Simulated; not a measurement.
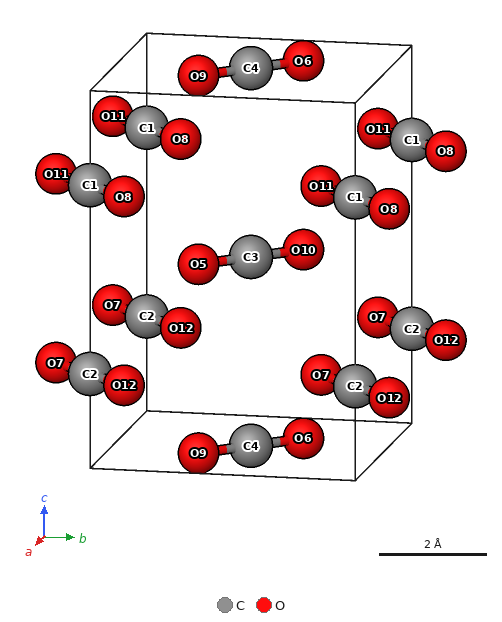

**Figure 1.** The input geometry (ball-and-stick view of the cell of the calculation, seen slightly off an axis; atoms are numbered from 1 in the order of the input). Near neighbours in the crystal (not all of them lie inside the picture): C has 2 O at 1.17 Å; O has 1 C at 1.17 Å.

CO2: field-gradient calculation

The run: field-gradient calculation of CO2 (P4₂/mnm, 12 atoms in the cell). Method and program: DFT, r2SCAN, plane-wave PAW, default files, scalar-relativistic, no spin polarisation.

It belongs to a series of runs on one base structure; here: functional r2SCAN at the relaxed positions. Figures and captions count atoms from 1; the log counts them from 0 in places.

### Log
```
Engine: dft, aarch64-unknown-linux-gnu
Pseudopotentials: kind: paw
Pseudopotential: C, paw, valence charge 4, recommended cutoff 500 eV (meta_gga), C.paw
Pseudopotential: O, paw, valence charge 6, recommended cutoff 500 eV (meta_gga), O.paw
Functional definition: r2SCAN
  parameter k0 = 0.174
  parameter k1 = 0.065
  parameter a1 = 4.9479
  exchange = r2scan_x(k0 = k0, k1 = k1, a1 = a1)
  correlation = r2scan_c
Crystal: 12 atoms, lattice volume = 185.848 Å³
Basis set: ecut = 500 eV, 4727 PW (Γ), exchange–correlation on 160×160×216 points (64 copies of the dense FFT grid, shifted against one another)
Bands: 44, of which v1, the nominal top of the filled ones, is band 32 counted from 1 (31 counted from 0)
Symmetry: 8 space group operations
Space group: P41212 (ITA 92), of the structure as read, at distance tolerance 5.7e-5 Å
k-points: 18 of 100 (time reversal used)
Non-local potential: C, projectors of the file, l = 0: 2, l = 1: 2, l = 2: 1
Non-local potential: O, projectors of the file, l = 0: 2, l = 1: 2, l = 2: 1
PAW form: soft (Blöchl's): semilocal exchange-correlation on the pseudo side does not see the compensation charge
PAW frozen core: C, regenerated for the run's functional (the file was generated under x = pbe(κ = 0.804, μ = 0.2195149727645171), c = pbe(β = 0.06672455060314922))
PAW frozen core: O, regenerated for the run's functional (the file was generated under x = pbe(κ = 0.804, μ = 0.2195149727645171), c = pbe(β = 0.06672455060314922))
PAW one-centre angular grid: C, 302 points (default); XC on 239 of its mesh's 2573 points in the sphere
PAW one-centre angular grid: O, 302 points (default); XC on 160 Gauss nodes
Initial density: superposition of atomic densities (neutral atoms: chi_scale 0, normalization atom), corrected by the library's trained network
Initial wavefunctions: pseudopotential atomic-orbital guess
Functional: x = r2scan, c = r2scan; τ floored in thin density (d = 2e-4 eV/Å³)
SCF iter   1: F=—  HF=-5550.661703 eV  |F-HF|=—  |Δ(HF+E_count)|=         —  Δρ=9.98e-3  dr2=1.52e-1  dr2_τ=1.94e0  ethr=1.77e-3  ⟨swp⟩=5.9  Hψ=3553  notcnv=0  defer=7
preconditioner: auto → Resta (q_TF=auto, 2.284 Å⁻¹)  ε∞=2.6  [insulator: Δε(μ)=7.199 eV  Ē_g=17.044 eV  σ=0.010 eV  W_gap=1.00  n_scr=36 (ndim 8)  ℏωp=21.8 eV  f_vac=0.220  D(μ)=0.00/eV (n_scr^D=0)  ε∞_Penn≈2.6]
SCF iter   2: F=—  HF=-5550.724767 eV  |F-HF|=—  |Δ(HF+E_count)|=   6.31e-2  Δρ=4.88e-3  dr2=1.46e-2  dr2_τ=7.02e-3  ethr=2.37e-4  ⟨swp⟩=2.0  Hψ=1581  notcnv=0  defer=75
SCF iter   3: F=—  HF=-5550.718388 eV  |F-HF|=—  |Δ(HF+E_count)|=   6.38e-3  Δρ=1.81e-3  dr2=3.03e-3  dr2_τ=4.05e-4  ethr=2.28e-5  ⟨swp⟩=2.2  Hψ=1294  notcnv=0  defer=75
SCF iter   4: F=—  HF=-5550.717157 eV  |F-HF|=—  |Δ(HF+E_count)|=   1.23e-3  Δρ=3.35e-4  dr2=1.49e-4  dr2_τ=1.48e-5  ethr=4.73e-6  ⟨swp⟩=2.0  Hψ=1417  notcnv=0  defer=75
SCF iter   5: F=—  HF=-5550.717241 eV  |F-HF|=—  |Δ(HF+E_count)|=   8.32e-5  Δρ=5.86e-5  dr2=9.02e-6  dr2_τ=1.07e-6  ethr=2.32e-7  ⟨swp⟩=2.8  Hψ=1358  notcnv=0  defer=75
SCF iter   6: F=—  HF=-5550.717241 eV  |F-HF|=—  |Δ(HF+E_count)|=   1.57e-7  Δρ=1.74e-5  dr2=5.31e-7  dr2_τ=2.84e-8  ethr=1.41e-8  ⟨swp⟩=2.9  Hψ=1397  notcnv=0  defer=75
SCF iter   7: F=-5550.717242 eV  HF=-5550.717242 eV  |F-HF|=4.04e-9  |Δ(HF+E_count)|=   7.15e-7  Δρ=3.78e-6  dr2=1.54e-8  dr2_τ=1.24e-9  ethr=1.56e-10  ⟨swp⟩=10.1  Hψ=3562  notcnv=0
SCF 1 converged in 7 iterations: F = -5550.717242 eV  dr2 = 1.54e-8
  greatest PAW one-centre occupation: 0.889 electrons in one spin orbital (limit 2), on the O atom at site 11 (counted from 0), in its partial waves of l = 0
```

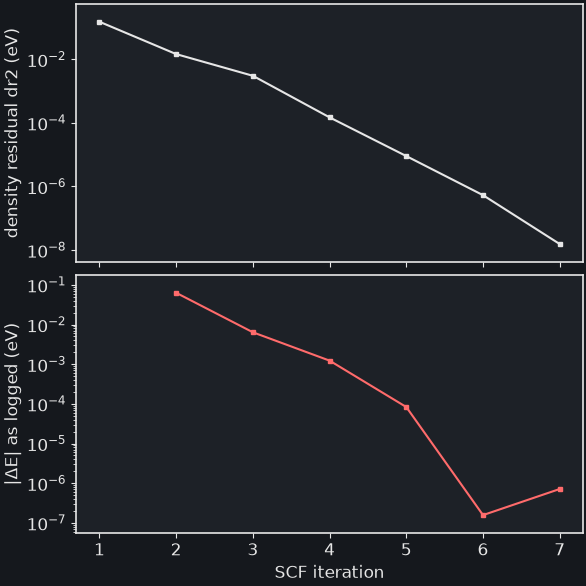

**Figure 2.** Convergence of the self-consistent field: density residual dr2 and size of the energy change against the SCF iteration. The residual falls at every step.

```
SCF converged after 7 iterations
Free energy (F): -5550.717242 eV
Harris-Foulkes:  -5550.717242 eV  (|F-HF|=4.04e-9)
Internal energy: -5550.717242 eV  (E = F + TS)
E sigma→0 (E₀):  -5550.717242 eV
Fermi energy:    0.758167 eV
--- Per-component energies (eV) ---
  E_band       = -668.883863
  E_kinetic    = 1743.647928
  E_local      = -4922.187318  (includes V_loc(G=0)·N_el)
  E_nonlocal   = 493.256891
  E_hartree    = 1676.473784
  E_xc         = -756.524587
  E_vxc        = -1088.602510  (∫ρ·V_xc dr)
  E_paw        = -1684.194215  (= ΣΔE_a)
  E_vpaw       = -323.939029  (= ΣTr[D̂ρ^β])
  E_aug_tail   = 0.007989  (compensation charges beyond the density's cutoff)
  E_vtau       = 75.983293  (kinetic-family band-sum trace: ∫τ·v_τ [+ j·A + Jᵃ·Aᵃ] dr)
  E_ewald      = -2100.843092
  E_core_change = -0.354622  (= ΣΔE_core)
  E_smearing   = -0.000000  (= −TS)
  E_closure    = -0.000000  (closes the sum)
  Σ components = -5550.717242   (vs F -5550.717242, Δ=0.00e0)
--- Forces (eV/Å), atoms counted from 1 ---
  atom   1  C     -0.00017080     0.00017080     0.00000000
  atom   2  C      0.00017080    -0.00017080    -0.00000000
  atom   3  C      0.00017080     0.00017080    -0.00000000
  atom   4  C     -0.00017080    -0.00017080     0.00000000
  atom   5  O     -0.61762177     0.61752305    -0.00030128
  atom   6  O      0.61762177    -0.61752305    -0.00030128
  atom   7  O      0.61752305     0.61762177    -0.00030128
  atom   8  O     -0.61752305    -0.61762177    -0.00030128
  atom   9  O     -0.61752305     0.61762177     0.00030128
  atom  10  O      0.61752305    -0.61762177     0.00030128
  atom  11  O      0.61762177     0.61752305     0.00030128
  atom  12  O     -0.61762177    -0.61752305     0.00030128
  max |Σ_I F_I| component: 1.11e-16 eV/Å
--- Stress (GPa, compression-positive) ---
       -3.764332       0.000000       0.000000
        0.000000      -3.764332      -0.000000
        0.000000      -0.000000       0.187734
  P = ⅓ Tr σ = -2.4470 GPa (-24.470 kbar)
--- PAW observables at the nuclei: V_zz in 10²¹ V/m², potentials from the cell's mean, atoms counted from 1 ---
  atom   1  C  V_zz =    -3.504851   η = 0.0314   by run symmetry: allowed
            electrostatic potential = -403.467978 V   contact ρ = 866.926780 e/Å³
  atom   2  C  V_zz =    -3.504851   η = 0.0314   by run symmetry: allowed
            electrostatic potential = -403.467978 V   contact ρ = 866.926780 e/Å³
  atom   3  C  V_zz =    -3.504851   η = 0.0314   by run symmetry: allowed
            electrostatic potential = -403.467978 V   contact ρ = 866.926780 e/Å³
  atom   4  C  V_zz =    -3.504851   η = 0.0314   by run symmetry: allowed
            electrostatic potential = -403.467978 V   contact ρ = 866.926780 e/Å³
  atom   5  O  V_zz =    +7.770709   η = 0.0874   by run symmetry: allowed   C_q = -4.8064 MHz
            electrostatic potential = -613.282571 V   contact ρ = 2154.513305 e/Å³
  atom   6  O  V_zz =    +7.770709   η = 0.0874   by run symmetry: allowed   C_q = -4.8064 MHz
            electrostatic potential = -613.282571 V   contact ρ = 2154.513305 e/Å³
  atom   7  O  V_zz =    +7.770709   η = 0.0874   by run symmetry: allowed   C_q = -4.8064 MHz
            electrostatic potential = -613.282571 V   contact ρ = 2154.513305 e/Å³
  atom   8  O  V_zz =    +7.770709   η = 0.0874   by run symmetry: allowed   C_q = -4.8064 MHz
            electrostatic potential = -613.282571 V   contact ρ = 2154.513305 e/Å³
  atom   9  O  V_zz =    +7.770709   η = 0.0874   by run symmetry: allowed   C_q = -4.8064 MHz
            electrostatic potential = -613.282571 V   contact ρ = 2154.513305 e/Å³
  atom  10  O  V_zz =    +7.770709   η = 0.0874   by run symmetry: allowed   C_q = -4.8064 MHz
            electrostatic potential = -613.282571 V   contact ρ = 2154.513305 e/Å³
  atom  11  O  V_zz =    +7.770709   η = 0.0874   by run symmetry: allowed   C_q = -4.8064 MHz
            electrostatic potential = -613.282571 V   contact ρ = 2154.513305 e/Å³
  atom  12  O  V_zz =    +7.770709   η = 0.0874   by run symmetry: allowed   C_q = -4.8064 MHz
            electrostatic potential = -613.282571 V   contact ρ = 2154.513305 e/Å³
--- Band table (eV; the first three rows and the last of 18) ---
  k-point 0: bands = ["-24.5385", "-24.3860", "-24.3860", "-24.3052", "-23.3289", "-23.3289", "-23.3098", "-23.3098", "-8.7259", "-8.5730", "-8.5730", "-8.3195", "-7.5341", "-7.5341", "-7.1233", "-7.1233", "-7.0728", "-7.0728", "-6.9523", "-6.7951", "-6.7951", "-6.4185", "-6.4185", "-6.4001", "-3.8683", "-3.4088", "-3.4088", "-3.3035", "-3.3035", "-3.0710", "-3.0710", "-2.8133", "4.3289", "5.6353", "5.6353", "6.0624", "6.1456", "6.1456", "6.2950", "6.2950", "6.8746", "7.7586", "7.7586", "8.6709"]
  k-point 1: bands = ["-24.5246", "-24.4363", "-24.3463", "-24.3087", "-23.3261", "-23.3261", "-23.3126", "-23.3126", "-8.7147", "-8.6391", "-8.4858", "-8.3398", "-7.4940", "-7.4940", "-7.2260", "-7.2260", "-7.1214", "-6.9935", "-6.9229", "-6.6970", "-6.6970", "-6.4901", "-6.4531", "-6.4531", "-3.8234", "-3.5125", "-3.3617", "-3.3617", "-3.1229", "-3.1229", "-3.1054", "-2.8473", "4.6091", "5.5912", "5.8580", "5.9768", "6.1689", "6.1689", "6.2744", "6.2744", "6.5432", "6.6477", "8.9518", "9.1075"]
  k-point 2: bands = ["-24.4869", "-24.4869", "-24.3211", "-24.3211", "-23.3194", "-23.3194", "-23.3194", "-23.3194", "-8.6846", "-8.6846", "-8.3991", "-8.3991", "-7.3818", "-7.3818", "-7.3818", "-7.3818", "-7.0768", "-7.0768", "-6.7020", "-6.7020", "-6.5527", "-6.5527", "-6.5527", "-6.5527", "-3.6969", "-3.6969", "-3.2447", "-3.2447", "-3.2447", "-3.2447", "-2.9473", "-2.9473", "5.3372", "5.3372", "5.8366", "5.8366", "6.2229", "6.2229", "6.2229", "6.2229", "6.2299", "6.2299", "9.7550", "9.7550"]
  k-point 17: bands = ["-24.4055", "-24.4055", "-24.3895", "-24.3895", "-23.3271", "-23.3271", "-23.3264", "-23.3264", "-8.5450", "-8.5450", "-8.5307", "-8.5307", "-7.5160", "-7.5160", "-7.5068", "-7.5068", "-6.9246", "-6.9246", "-6.7825", "-6.7825", "-6.6025", "-6.6025", "-6.5813", "-6.5813", "-3.2700", "-3.2700", "-3.2466", "-3.2466", "-3.1300", "-3.1300", "-3.0499", "-3.0499", "5.7962", "5.7962", "5.8680", "5.8680", "6.1572", "6.1572", "6.2097", "6.2097", "7.5407", "7.5407", "8.0401", "8.0401"]
--- Löwdin populations: 12 sites ---
  site symbol       q [e]
     0      C      3.1880
     1      C      3.1880
     2      C      3.1880
     3      C      3.1880
     4      O      6.2921
     5      O      6.2921
     6      O      6.2921
     7      O      6.2921
     8      O      6.2921
     9      O      6.2921
    10      O      6.2921
    11      O      6.2921
  spilling = 0.014232 (of n_electrons = 64.000000)
```

### File populations.tsv
```
# site	symbol	l	j	q
# orbitals = lowdin
# n_electrons = 64.000000
# spilling = 0.014232
0	C	0_2S	-	0.754089
0	C	1_2P	-	2.433953
1	C	0_2S	-	0.754089
1	C	1_2P	-	2.433953
2	C	0_2S	-	0.754089
2	C	1_2P	-	2.433953
3	C	0_2S	-	0.754089
3	C	1_2P	-	2.433953
4	O	0_2S	-	1.650866
4	O	1_2P	-	4.641254
5	O	0_2S	-	1.650866
5	O	1_2P	-	4.641254
6	O	0_2S	-	1.650866
6	O	1_2P	-	4.641254
7	O	0_2S	-	1.650866
7	O	1_2P	-	4.641254
8	O	0_2S	-	1.650866
8	O	1_2P	-	4.641254
9	O	0_2S	-	1.650866
9	O	1_2P	-	4.641254
10	O	0_2S	-	1.650866
10	O	1_2P	-	4.641254
11	O	0_2S	-	1.650866
11	O	1_2P	-	4.641254
```

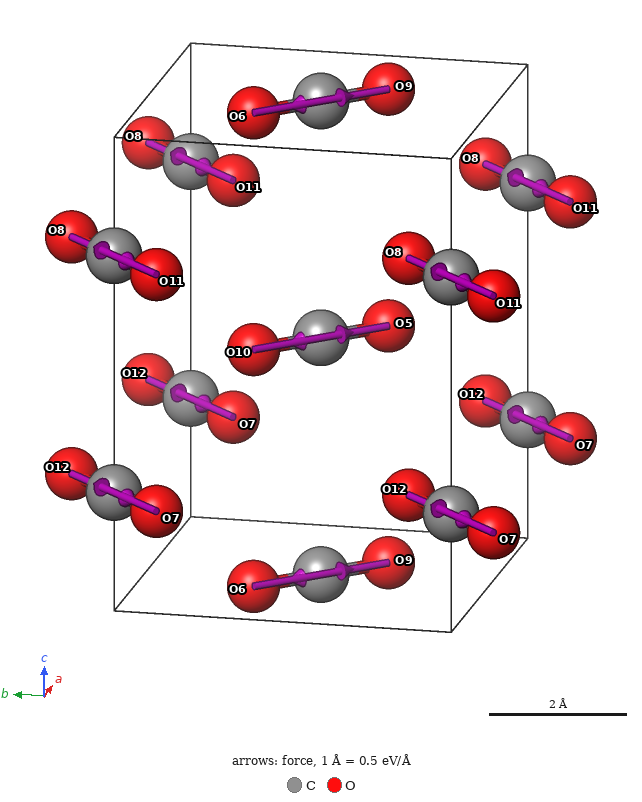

**Figure 3.** Forces on the atoms as pink arrows (ball-and-stick view of the cell of the calculation, seen at an oblique angle; atoms are numbered from 1 in the order of the input). The largest act on all 8 O atoms (0.87 eV/Å). The geometry is not a stationary point of this energy.

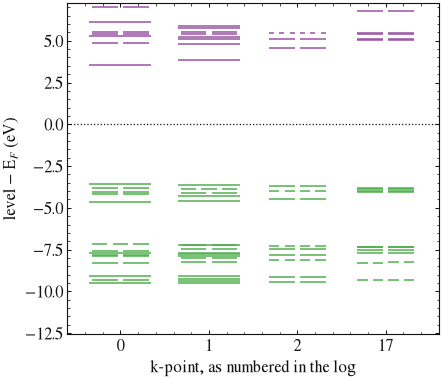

**Figure 4.** Kohn–Sham levels near the Fermi level (dotted) at the few k-points that the log prints; levels within 0.02 eV of each other stand side by side. Among these points the highest filled and lowest empty levels are 7.14 eV apart, which is the gap on the mesh.

This output came from the following input.

### The input
```yaml
crystal:
  lattice:
    - [5.069311, 0.0, 0.0]
    - [0.0, 5.069311, 0.0]
    - [0.0, 0.0, 7.232025]
  atoms:
    - { symbol: C, position: [1.0000203295, -2.03295e-05, 0.75] }
    - { symbol: C, position: [-2.03295e-05, 1.0000203295, 0.25] }
    - { symbol: C, position: [0.4999796705, 0.4999796705, 0.5] }
    - { symbol: C, position: [0.5000203295, 0.5000203295, 0.0] }
    - { symbol: O, position: [0.6629759337, 0.336986457, 0.5000327113] }
    - { symbol: O, position: [0.3370240663, 0.663013543, 1.0000327113] }
    - { symbol: O, position: [0.836986457, 0.8370240663, 0.2500327113] }
    - { symbol: O, position: [0.163013543, 0.1629759337, 0.7500327113] }
    - { symbol: O, position: [0.663013543, 0.3370240663, -3.27113e-05] }
    - { symbol: O, position: [0.336986457, 0.6629759337, 0.4999672887] }
    - { symbol: O, position: [0.8370240663, 0.836986457, 0.7499672887] }
    - { symbol: O, position: [0.1629759337, 0.163013543, 0.2499672887] }
kpoints:
  mp_grid: { grid: [5, 5, 4] }
scf:
  occupations: { method: fermi_dirac, width: 0.01 }
hamiltonian:
  xc: r2scan
  pseudopotentials: { kind: paw }
output:
  forces: true
  stress: true
  populations: true
  efg: { quadrupole_moments_barn: { O: -0.02558 }, contact_densities: true }
```

Launched with:
```bash
dft run input.yaml --threads 1 --pin off --max-ram 3072MiB --backend cpu --events-out ev --progress --plain --runs-dir out
```

### Key numbers

| quantity | value |
| --- | --- |
| outcome | converged |
| space group (tolerance 0.01 Å) | P4₂/mnm (136) |
| electrons treated | 64 |
| free energy | −5550.7172 eV |
| Fermi energy | 0.758 eV |
| gap on the k-point mesh | 7.14 eV |
| pressure | −2.45 GPa |
| field gradient V_zz (10²¹ V/m²) | C −3.50, C −3.50, C −3.50, C −3.50, O 7.77, O 7.77, O 7.77, O 7.77 (the first 8 of 12 sites) |
| largest force (length of the vector) | 0.873 eV/Å |
| hardware | 1 thread of Arm Neoverse V2, 24 GiB of memory available, shared host |
| wall time | 30 s |
| peak memory | 0.72 GiB |
